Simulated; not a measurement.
CHClLi (charge +1): single-point calculation

The run: single-point calculation of CHClLi, charge +1, SMILES [Li][CH+]Cl. Method and program: RKS PBE-D4/def2-TZVPP.

The geometry is a minimum found at another level. The geometry comes from this level: PBE0-D4/def2-TZVP.

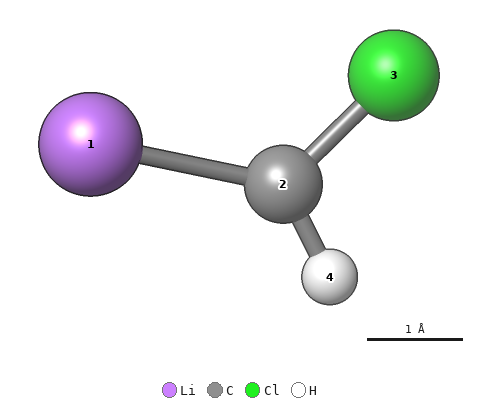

The structure as given in the input (ball-and-stick view, seen at an oblique angle; atoms are numbered from 1 in the order of the input). Sticks mark near contacts. Bond lengths as drawn: C–Cl 1.63 Å, C–H 1.10 Å and C–Li 2.10 Å.

Summary:

```csv
quantity,value
outcome,converged
total energy,−13765.6140 eV
mean-field energy,−13765.5705 eV
dispersion energy,−0.0435 eV
SCF solution under orbital rotations,stable
hardware,"2 threads of Arm Neoverse V2, 23 GiB of memory available, shared host"
wall time,0.65 s (CPU time 1.1 s)
peak memory,0.11 GiB
```

The input:
```yaml
crystal:
  periodic: [false, false, false]
  atoms:
    - {symbol: Li, position_ang: [1.302828, -0.870058, 1.204353]}
    - {symbol: C, position_ang: [-0.139259, -0.064993, -0.087325]}
    - {symbol: Cl, position_ang: [-0.184204, 1.506831, -0.532890]}
    - {symbol: H, position_ang: [-0.979365, -0.571790, -0.584138]}
basis:
  gaussian: {orbitals: def2-TZVPP}
total_charge: 1
hamiltonian: {xc: pbe, dispersion: d4}
```

Launched with:
```bash
dft run in.yaml --threads 2 --pin off --events-out ev --progress --plain --max-ram 4352MiB
```

Output:
```
Functional definition: PBE
  name "PBE"
  cite "Perdew, Burke & Ernzerhof, Phys. Rev. Lett. 77, 3865 (1996) doi:10.1103/PhysRevLett.77.3865"
  parent pbe
  parameter kappa = 0.804
  parameter beta = 0.06672455060314922
  exchange = pbe_x(kappa = kappa, mu = beta*pi^2/3)
  correlation = pbe_c(beta = beta)
678 factors; their error is unknown
mean field evaluation 1: about -13754.3005 eV, gradient 6.9e1 eV
mean field evaluation 2: about -13725.5394 eV, gradient 1.1e2 eV
mean field evaluation 4: about -13765.2526 eV, gradient 1.2e1 eV
mean field evaluation 8: about -13765.5704 eV, gradient 2.6e-1 eV
mean field -13765.57049145 eV, -505.8753849219 hartree, gradient 8.3e-5 eV, S^2 0.000000; 0 other end points of the search recorded, 0 dependent functions left out
reference -13765.57052441 eV, -505.8753861333 hartree; 13, 13 occupied and 93, 93 virtual orbitals, 678 factors
Total energy: -13765.61397521 eV, -505.8769829208 hartree
```
